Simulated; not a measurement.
Li$_{2}$S: single-point calculation

Li$_{2}$S (3 atoms in the cell), computed with DFT PBEsol, scalar-relativistic, plane waves, PAW, no spin polarisation.

The structure derives from an entry of the Crystallography Open Database. Figures and captions count atoms from 1; the log counts them from 0 in places.

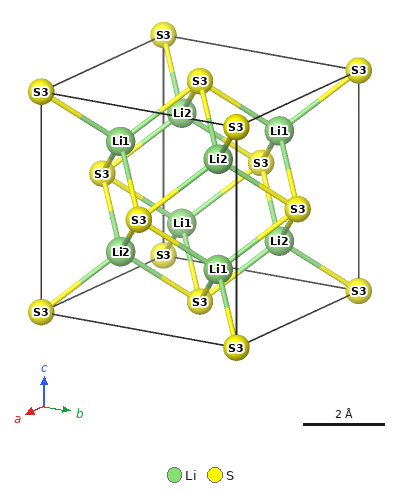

The structure as given in the input (ball-and-stick view of the cell 4 times as large as that of the calculation, set on its symmetry axes, seen at an oblique angle; atoms are numbered from 1 in the order of the input). An atom can appear more than once, as a periodic image.

The input
```yaml
crystal:
  lattice:
    - [0.0, 2.8528159625, 2.8528159625]
    - [2.8528159625, 0.0, 2.8528159625]
    - [2.8528159625, 2.8528159625, 0.0]
  atoms:
    - { symbol: Li, position: [0.25, 0.25, 0.25] }
    - { symbol: Li, position: [0.75, 0.75, 0.75] }
    - { symbol: S, position: [0.0, 0.0, 0.0] }
basis:
  ecutwfc: 420
kpoints:
  mp_grid: { grid: [8, 8, 8] }
  band_path:
    path:
      - [[0.0, 0.0, 0.0], [0.5, 0.0, 0.5], [0.625, 0.25, 0.625]]
      - [[0.375, 0.375, 0.75], [0.0, 0.0, 0.0], [0.5, 0.5, 0.5], [0.5, 0.25, 0.75], [0.5, 0.0, 0.5]]
    npoints: 14
hamiltonian:
  xc: pbesol
scf:
  occupations: { method: gaussian, width: 0.02 }
  n_extra_bands: 7
output:
  forces: true
  stress: true
  eigenvalues: true
  populations: true
  dos: { projected: true, de: 0.02, nscf_kmesh: { grid: [12, 12, 12] } }
  bader: true
  write_density: true
  write_potential: true
  elf: true
  volumetric_format: npy
```

Hardware: 1 thread of Arm Neoverse V2, 24 GiB of memory available, shared host.

Launched with:
```bash
dft run input.yaml --threads 1 --pin off --max-ram 2560MiB --backend cpu --events-out ev --progress --plain --runs-dir out
```

Output
```
scf.n_extra_bands = 7 over 6 filled bands (N_el = 12.0): the run solves 13 bands
Engine: dft, aarch64-unknown-linux-gnu
Pseudopotentials: kind: paw
Pseudopotential: Li, paw, valence charge 3, recommended cutoff 420 eV (normal), Li.paw
Pseudopotential: S, paw, valence charge 6, recommended cutoff 420 eV (normal), S.paw
Functional definition: PBEsol
  exchange = pbesol_x
  correlation = pbesol_c
Crystal: 3 atoms, lattice volume = 46.436 Å³
Basis set: ecut = 420 eV, 893 PW (Γ), exchange–correlation on 54×54×54 points (8 copies of the dense FFT grid, shifted against one another)
Bands: 13, of which v1, the nominal top of the filled ones, is band 6 counted from 1 (5 counted from 0)
Symmetry: 48 space group operations
Space group: Fm-3m (ITA 225), of the structure as read, at distance tolerance 3.6e-5 Å
k-points: 29 of 512
Non-local potential: Li, projectors of the file, l = 0: 3, l = 1: 2, l = 2: 1
Non-local potential: S, projectors of the file, l = 0: 2, l = 1: 2, l = 2: 2
PAW form: soft (Blöchl's): semilocal exchange-correlation on the pseudo side does not see the compensation charge
PAW frozen core: S, regenerated for the run's functional, and the local potential with it (the file was generated under x = pbe(κ = 0.804, μ = 0.2195149727645171), c = pbe(β = 0.06672455060314922))
PAW one-centre angular grid: Li, 110 points (default); XC on 64 Gauss nodes
PAW one-centre angular grid: S, 110 points (default); XC on 64 Gauss nodes
Initial density: superposition of atomic densities (neutral atoms: chi_scale 0, normalization atom), corrected by the library's trained network
Initial wavefunctions: pseudopotential atomic-orbital guess
Functional: x = pbesol(κ = 0.804, μ = 0.12345679012345678), c = pbesol(β = 0.046)
SCF iter   1: F=—  HF=-1294.960789 eV  |F-HF|=—  |Δ(HF+E_count)|=         —  Δρ=3.06e-3  dr2=6.43e-3  ethr=1.77e-3  ⟨swp⟩=5.2  Hψ=2117  notcnv=0
preconditioner: auto → none  [insulator: Δε(μ)=3.165 eV  Ē_g=12.754 eV  σ=0.020 eV  W_gap=1.00  n_scr=8 (ndim 8)  ℏωp=15.4 eV  f_vac=0.002  D(μ)=0.00/eV (n_scr^D=0)  ε∞_Penn≈2.5]
SCF iter   2: F=—  HF=-1294.957429 eV  |F-HF|=—  |Δ(HF+E_count)|=   3.36e-3  Δρ=9.93e-4  dr2=2.28e-4  ethr=5.36e-5  ⟨swp⟩=2.9  Hψ=865  notcnv=0  defer=62
SCF iter   3: F=—  HF=-1294.957234 eV  |F-HF|=—  |Δ(HF+E_count)|=   1.94e-4  Δρ=2.88e-4  dr2=3.31e-5  ethr=1.90e-6  ⟨swp⟩=2.0  Hψ=514  notcnv=0  defer=62
SCF iter   4: F=—  HF=-1294.957168 eV  |F-HF|=—  |Δ(HF+E_count)|=   6.59e-5  Δρ=4.81e-5  dr2=6.20e-7  ethr=2.76e-7  ⟨swp⟩=2.9  Hψ=484  notcnv=0  defer=62
iter 5 did not close the SCF: its close was put off for the readings that it lacked (scf_convergence_deferred on its scf_iter line)
SCF iter   5: F=-1294.957169 eV  HF=-1294.957169 eV  |F-HF|=4.18e-8  |Δ(HF+E_count)|=   3.14e-7  Δρ=8.31e-6  dr2=5.51e-8  ethr=5.17e-9  ⟨swp⟩=2.6  Hψ=458  notcnv=0  defer=62
SCF iter   6: F=-1294.957169 eV  HF=-1294.957169 eV  |F-HF|=6.91e-11  |Δ(HF+E_count)|=   1.77e-8  Δρ=5.18e-7  dr2=9.01e-11  ethr=4.59e-10  ⟨swp⟩=8.6  Hψ=2037  notcnv=0
SCF 1 converged in 6 iterations: F = -1294.957169 eV  dr2 = 9.01e-11
  greatest PAW one-centre occupation: 1.000 electrons in one spin orbital (limit 2), on the Li atom at site 1 (counted from 0), in its partial waves of l = 0
```

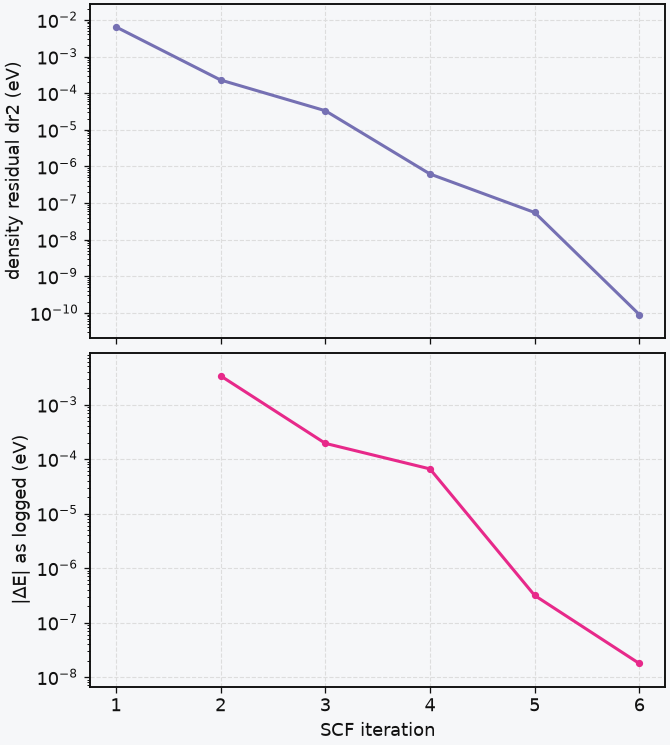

Convergence of the self-consistent field: density residual dr2 and size of the energy change against the SCF iteration. The residual falls at every step.

```
NSCF: frozen V_eff on 86 k-points
NSCF: frozen V_eff on 72 k-points
SCF converged after 6 iterations
Free energy (F): -1294.957169 eV
Harris-Foulkes:  -1294.957169 eV  (|F-HF|=6.91e-11)
Internal energy: -1294.957169 eV  (E = F + TS)
E sigma→0 (E₀):  -1294.957169 eV
Fermi energy:    3.866269 eV
--- Per-component energies (eV) ---
  E_band       = -176.400971
  E_kinetic    = 152.128413
  E_local      = -368.756390  (includes V_loc(G=0)·N_el)
  E_nonlocal   = -37.811313
  E_hartree    = 111.550223
  E_xc         = -118.601231
  E_vxc        = -116.577741  (∫ρ·V_xc dr)
  E_paw        = -623.497203  (= ΣΔE_a)
  E_vpaw       = -28.484416  (= ΣTr[D̂ρ^β])
  E_aug_tail   = 0.000050  (compensation charges beyond the density's cutoff)
  E_ewald      = -410.031666
  E_core_change = 0.061949  (= ΣΔE_core)
  E_smearing   = -0.000000  (= −TS)
  E_closure    = 0.000000  (closes the sum)
  Σ components = -1294.957169   (vs F -1294.957169, Δ=0.00e0)
--- Forces (eV/Å), atoms counted from 1 ---
  atom   1  Li    -0.00000000     0.00000000     0.00000000
  atom   2  Li     0.00000000     0.00000000    -0.00000000
  atom   3  S     -0.00000000     0.00000000     0.00000000
  max |Σ_I F_I| component: 9.25e-18 eV/Å
--- Stress (GPa, compression-positive) ---
       -1.069182      -0.000000       0.000000
       -0.000000      -1.069182      -0.000000
       -0.000000       0.000000      -1.069182
  P = ⅓ Tr σ = -1.0692 GPa (-10.692 kbar)
--- Band table (eV; the first three rows and the last of 29) ---
  k-point 0: bands = ["-41.2686", "-41.2238", "-8.7535", "2.2547", "2.2547", "2.2547", "6.3327", "8.3846", "8.3846", "8.3846", "13.2846", "13.2846", "14.5197"]
  k-point 1: bands = ["-41.2668", "-41.2254", "-8.6967", "1.6446", "2.1659", "2.1659", "6.7752", "8.6192", "8.6192", "8.7319", "12.3273", "12.3273", "14.6573"]
  k-point 2: bands = ["-41.2616", "-41.2300", "-8.5509", "0.5403", "1.9741", "1.9741", "7.4618", "8.9388", "8.9388", "9.5492", "11.9647", "11.9647", "15.0801"]
  k-point 28: bands = ["-41.2450", "-41.2450", "-8.1812", "0.4113", "0.4113", "0.4673", "7.5790", "9.4031", "11.0305", "11.0305", "14.0211", "14.0211", "14.7512"]
--- Löwdin populations: 3 sites ---
  site symbol       q [e]
     0     Li      2.3619
     1     Li      2.3619
     2      S      7.1260
  spilling = 0.012509 (of n_electrons = 12.000000)
--- Bader charges: 3 sites ---
  site symbol  charge [e]  shift [e]
     0     Li      0.8609     0.0006
     1     Li      0.8609     0.0006
     2      S     -1.7218     0.0012
  estimated error of the sums over rays = 8.3e-5 e
```

File bader_charges.tsv
```
# site	symbol	x_ang	y_ang	z_ang	partial_charge_e	electrons	volume_ang3	relative_density_drop	shared_charge_e	partial_wave_shift_e
# quadrature_error_electrons = 8.3e-5
0	Li	1.4264	1.4264	1.4264	0.86089	2.13911	3.69	-	0.86089	0.00059
1	Li	4.2792	4.2792	4.2792	0.86088	2.13912	3.69	-	0.86088	0.00059
2	S	0.0000	0.0000	0.0000	-1.72177	17.72177	39.05	-	-1.72177	0.00117
```

File populations.tsv
```
# site	symbol	l	j	q
# orbitals = lowdin
# n_electrons = 12.000000
# spilling = 0.012509
0	Li	0_1S	-	1.962693
0	Li	0_2S	-	0.399235
1	Li	0_1S	-	1.962693
1	Li	0_2S	-	0.399235
2	S	0_3S	-	1.741285
2	S	1_3P	-	5.384748
```

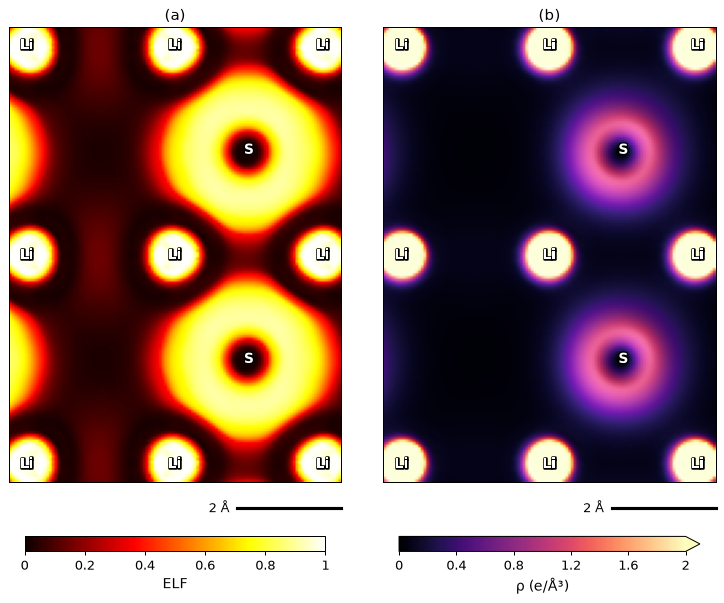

(a) ELF; (b) valence pseudo-density on the (011) plane of the conventional cell. Atoms in the plane: Li and S. Li–S (2.47 Å): the density is about 0.29 e/Å³ at the midpoint; the ELF is about 0.80 at the midpoint. Away from the nuclei the density in this plane falls to 0.01 e/Å³ at its lowest. The strong features right at Li lie inside the PAW spheres (semicore, d or f shells) and say nothing about bonding. Core electrons are frozen (PAW), so the fields are smoothed inside the atomic spheres.

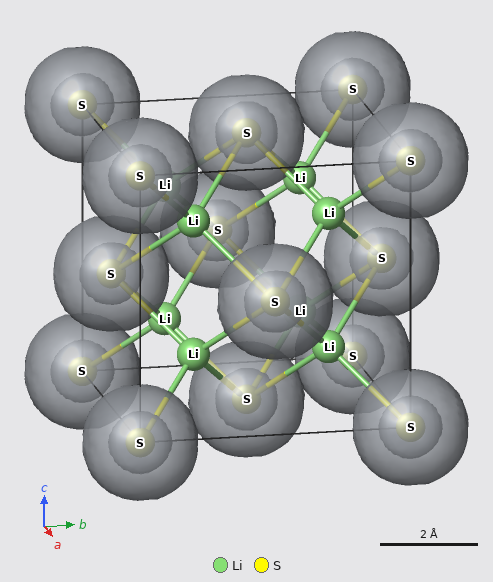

Isosurface of the ELF at 0.8 (grey), seen slightly off an axis. Only the valence region is drawn (cores and ρ < 0.01 e/Å³ removed). Sticks mark near contacts. The outline is the cell set on symmetry axes. Along the contacts the grid gives the following. Li–S (2.47 Å): the ELF is about 0.80 at the midpoint.

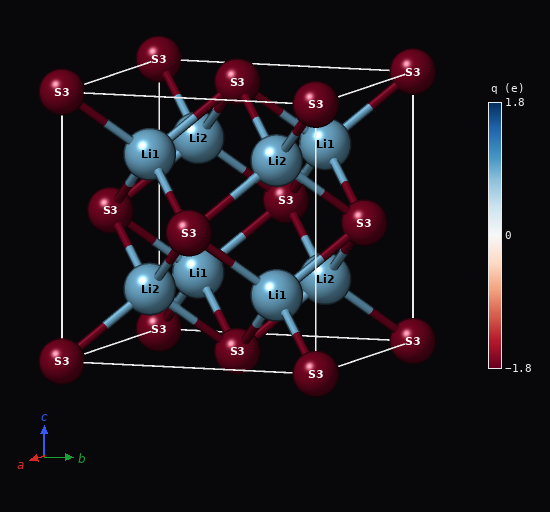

Bader charges, as the colour of each atom (ball-and-stick view of the cell 4 times as large as that of the calculation, set on its symmetry axes, seen slightly off an axis; atoms are numbered from 1 in the order of the input). By element: Li +0.86 and S −1.72 e.

Results in brief

```tsv
quantity	value
outcome	converged
space group (tolerance 0.01 Å)	Fm-3m (225)
electrons treated	12
free energy	−1294.9572 eV
Fermi energy	3.866 eV
gap on the k-point mesh	3.22 eV
gap on the band path	3.22 eV
pressure	−1.07 GPa
largest force (length of the vector)	under 0.001 eV/Å
wall time	16 s
peak memory	0.3 GiB
```
